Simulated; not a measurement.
# Run report: LiHO, single-point calculation

LiHO (Aem2, 6 atoms in the cell), computed with DFT LDA, scalar-relativistic, plane waves, PAW, no spin polarisation.

The structure derives from a Materials Project entry. Figures and captions count atoms from 1; the log counts them from 0 in places.

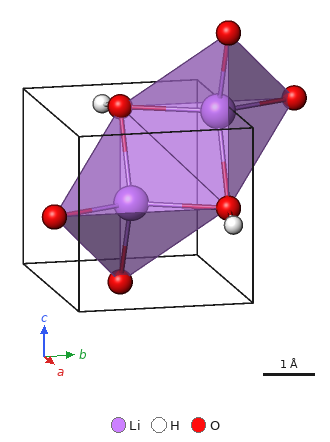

Figure 1. The input geometry (polyhedral view of the cell of the calculation, seen slightly off an axis; polyhedra are completed across the faces of the cell). An atom can appear more than once, as a periodic image.

Input file:
```yaml
crystal:
  lattice:
    - [4.556129, 0.0, 0.0]
    - [0.0, 2.522808, 2.513497]
    - [0.0, -2.522808, 2.513497]
  atoms:
    - { symbol: Li, position: [0.5, 0.460073, 0.460073] }
    - { symbol: Li, position: [0.5, 0.960073, 0.960073] }
    - { symbol: H, position: [0.103061, 0.420442, 0.920442] }
    - { symbol: H, position: [0.896939, 0.920442, 0.420442] }
    - { symbol: O, position: [0.310161, 0.458342, 0.958342] }
    - { symbol: O, position: [0.689839, 0.958342, 0.458342] }
basis:
  ecutwfc: 420
kpoints:
  mp_grid: { grid: [4, 6, 6] }
hamiltonian:
  xc: lda
scf:
  occupations: { method: gaussian, width: 0.1 }
output:
  forces: true
  stress: true
  eigenvalues: true
```

Launch command:
```bash
dft run input.yaml --threads 2 --pin off --max-ram 5120MiB --backend cpu --events-out ev --progress --plain --runs-dir out
```

What the program printed:
```
Engine: dft, x86_64-unknown-linux-gnu
Pseudopotentials: kind: paw
Pseudopotential: Li, paw, valence charge 3, recommended cutoff 420 eV (normal), Li.paw
Pseudopotential: H, paw, valence charge 1, recommended cutoff 420 eV (normal), H.paw
Pseudopotential: O, paw, valence charge 6, recommended cutoff 420 eV (normal), O.paw
Functional definition: SPW92
  exchange = slater_x
  correlation = pw_c
Crystal: 6 atoms, lattice volume = 57.781 Å³
Basis set: ecut = 420 eV, 1155 PW (Γ)
Bands: 16, of which v1, the nominal top of the filled ones, is band 10 counted from 1 (9 counted from 0)
Symmetry: 4 space group operations
Space group: Aem2 (ITA 39), of the structure as read, at distance tolerance 3.9e-5 Å
k-points: 39 of 144 (time reversal used)
Non-local potential: Li, projectors of the file, l = 0: 3, l = 1: 2, l = 2: 1
Non-local potential: H, projectors of the file, l = 0: 2, l = 1: 1
Non-local potential: O, projectors of the file, l = 0: 2, l = 1: 2, l = 2: 1
PAW form: soft (Blöchl's): semilocal exchange-correlation on the pseudo side does not see the compensation charge
PAW frozen core: O, regenerated for the run's functional, and the local potential with it (the file was generated under x = pbe(κ = 0.804, μ = 0.2195149727645171), c = pbe(β = 0.06672455060314922))
PAW one-centre angular grid: Li, 110 points (default); XC on 64 Gauss nodes
PAW one-centre angular grid: H, 110 points (default); XC on 64 Gauss nodes
PAW one-centre angular grid: O, 110 points (default); XC on 64 Gauss nodes
Initial density: superposition of atomic densities (neutral atoms: chi_scale 0, normalization atom), corrected by the library's trained network
Initial wavefunctions: pseudopotential atomic-orbital guess
Functional: x = slater, c = lda
SCF iter   1: F=—  HF=-1549.438678 eV  |F-HF|=—  |Δ(HF+E_count)|=         —  Δρ=1.17e-2  dr2=6.39e-2  ethr=1.77e-3  ⟨swp⟩=4.6  Hψ=2870  notcnv=0  defer=2
preconditioner: auto → none  [insulator: Δε(μ)=3.670 eV  Ē_g=15.709 eV  σ=0.100 eV  W_gap=1.00  n_scr=14 (ndim 8)  ℏωp=19.5 eV  f_vac=0.101  D(μ)=0.00/eV (n_scr^D=0)  ε∞_Penn≈2.5]
SCF iter   2: F=—  HF=-1549.416403 eV  |F-HF|=—  |Δ(HF+E_count)|=   2.23e-2  Δρ=6.79e-3  dr2=1.41e-2  ethr=3.20e-4  ⟨swp⟩=2.4  Hψ=1379  notcnv=0  defer=65
SCF iter   3: F=—  HF=-1549.411362 eV  |F-HF|=—  |Δ(HF+E_count)|=   5.04e-3  Δρ=2.30e-3  dr2=2.47e-3  ethr=7.04e-5  ⟨swp⟩=2.0  Hψ=897  notcnv=0  defer=28
automatic band count: iteration 3 solves 15 bands in place of 16: the levels show a gap, and the empty bands left out lie too high to hold charge; the band table lists the bands solved (type scf.n_extra_bands for more)
SCF iter   4: F=—  HF=-1549.410462 eV  |F-HF|=—  |Δ(HF+E_count)|=   9.00e-4  Δρ=9.59e-4  dr2=4.28e-4  ethr=1.23e-5  ⟨swp⟩=2.0  Hψ=946  notcnv=0  defer=28
SCF iter   5: F=—  HF=-1549.410269 eV  |F-HF|=—  |Δ(HF+E_count)|=   1.94e-4  Δρ=2.13e-4  dr2=2.24e-5  ethr=2.14e-6  ⟨swp⟩=2.4  Hψ=969  notcnv=0  defer=28
SCF iter   6: F=—  HF=-1549.410260 eV  |F-HF|=—  |Δ(HF+E_count)|=   8.99e-6  Δρ=2.36e-5  dr2=2.51e-7  ethr=1.12e-7  ⟨swp⟩=2.9  Hψ=980  notcnv=0  defer=28
SCF iter   7: F=-1549.410260 eV  HF=-1549.410260 eV  |F-HF|=1.65e-9  |Δ(HF+E_count)|=   1.14e-7  Δρ=2.50e-6  dr2=2.35e-9  ethr=5.00e-10  ⟨swp⟩=8.0  Hψ=2511  notcnv=0
SCF 1 converged in 7 iterations: F = -1549.410260 eV  dr2 = 2.35e-9
  greatest PAW one-centre occupation: 1.000 electrons in one spin orbital (limit 2), on the Li atom at site 1 (counted from 0), in its partial waves of l = 0
SCF converged after 7 iterations
Free energy (F): -1549.410260 eV
Harris-Foulkes:  -1549.410260 eV  (|F-HF|=1.65e-9)
Internal energy: -1549.410260 eV  (E = F + TS)
E sigma→0 (E₀):  -1549.410260 eV
Fermi energy:    1.208111 eV
--- Per-component energies (eV) ---
  E_band       = -267.908030
  E_kinetic    = 421.878930
  E_local      = -1312.850794  (includes V_loc(G=0)·N_el)
  E_nonlocal   = 38.060415
  E_hartree    = 460.568374
  E_xc         = -183.776431
  E_vxc        = -237.088498  (∫ρ·V_xc dr)
  E_paw        = -333.408277  (= ΣΔE_a)
  E_vpaw       = -99.049030  (= ΣTr[D̂ρ^β])
  E_aug_tail   = 0.002733  (compensation charges beyond the density's cutoff)
  E_ewald      = -640.079051
  E_core_change = 0.193843  (= ΣΔE_core)
  E_smearing   = -0.000000  (= −TS)
  E_closure    = 0.000000  (closes the sum)
  Σ components = -1549.410260   (vs F -1549.410260, Δ=0.00e0)
--- Forces (eV/Å), atoms counted from 1 ---
  atom   1  Li     0.00000000     0.00000000    -0.06400908
  atom   2  Li     0.00000000    -0.00000000    -0.06400908
  atom   3  H     -0.50009651     0.00000000     0.01818438
  atom   4  H      0.50009651     0.00000000     0.01818438
  atom   5  O      0.81631022     0.00000000     0.04582494
  atom   6  O     -0.81631022     0.00000000     0.04582494
  max |Σ_I F_I| component: 4.73e-7 eV/Å
--- Stress (GPa, compression-positive) ---
       -0.888598       0.000000       0.000000
        0.000000      -4.673998       0.000000
        0.000000       0.000000      -4.932023
  P = ⅓ Tr σ = -3.4982 GPa (-34.982 kbar)
--- Band table (eV; the first three rows and the last of 39) ---
  k-point 0: bands = ["-41.6273", "-41.5055", "-17.4849", "-17.1102", "-5.3867", "-4.2737", "-2.0197", "-1.9592", "-0.7131", "-0.6908", "3.1071", "5.8485", "12.0474", "12.7314", "12.8737"]
  k-point 1: bands = ["-41.6185", "-41.5130", "-17.4559", "-17.1304", "-5.3353", "-4.3989", "-2.0523", "-1.8672", "-1.0158", "-0.7629", "3.5765", "6.2456", "10.7959", "12.6821", "12.7994"]
  k-point 2: bands = ["-41.5949", "-41.5340", "-17.3793", "-17.1902", "-5.1864", "-4.6750", "-2.0942", "-1.6107", "-1.5861", "-0.9576", "4.6845", "6.8867", "9.3416", "11.6107", "12.7706"]
  k-point 38: bands = ["-41.5619", "-41.5601", "-17.2547", "-17.2537", "-5.1964", "-5.1946", "-1.8369", "-1.8255", "-1.6128", "-1.6068", "7.9487", "7.9651", "8.6585", "8.9258", "9.9914"]
```

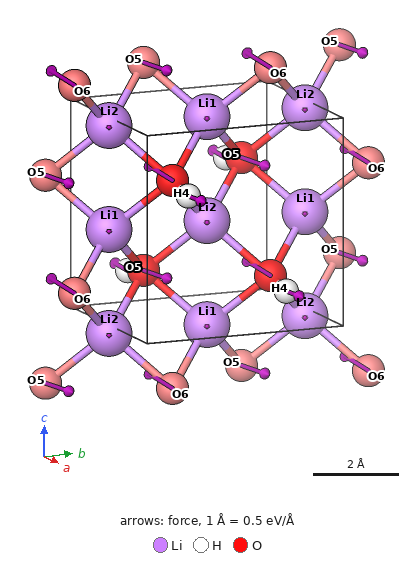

Figure 2. Forces on the atoms as pink arrows (ball-and-stick view of the cell 2 times as large as that of the calculation, set on its symmetry axes, seen slightly off an axis; neighbours outside the cell are drawn fainter; atoms are numbered from 1 in the order of the input). The largest act on O5, O6 (0.82 eV/Å); H3, H4 (0.50 eV/Å). The geometry is not a stationary point of this energy.

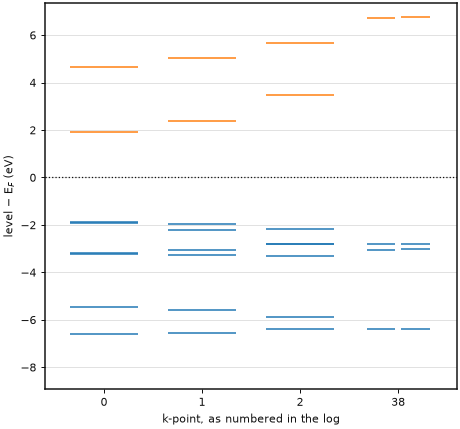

Figure 3. Kohn–Sham levels near the Fermi level (dotted) at the few k-points that the log prints; levels within 0.02 eV of each other stand side by side. Among these points the highest filled and lowest empty levels are 3.80 eV apart, which is the gap on the mesh.

Results in brief:

```csv
quantity,value
outcome,converged
space group (tolerance 0.01 Å),Aem2 (39)
electrons treated,20
free energy,−1549.4103 eV
Fermi energy,1.208 eV
gap on the k-point mesh,3.80 eV
pressure,−3.50 GPa
largest force (length of the vector),0.818 eV/Å
hardware,"2 threads of Intel Xeon @ 2.50GHz (Skylake/Cascade Lake), 189 GiB of memory available, shared host"
wall time,2.9 s (CPU time 5.3 s)
peak memory,0.35 GiB
```
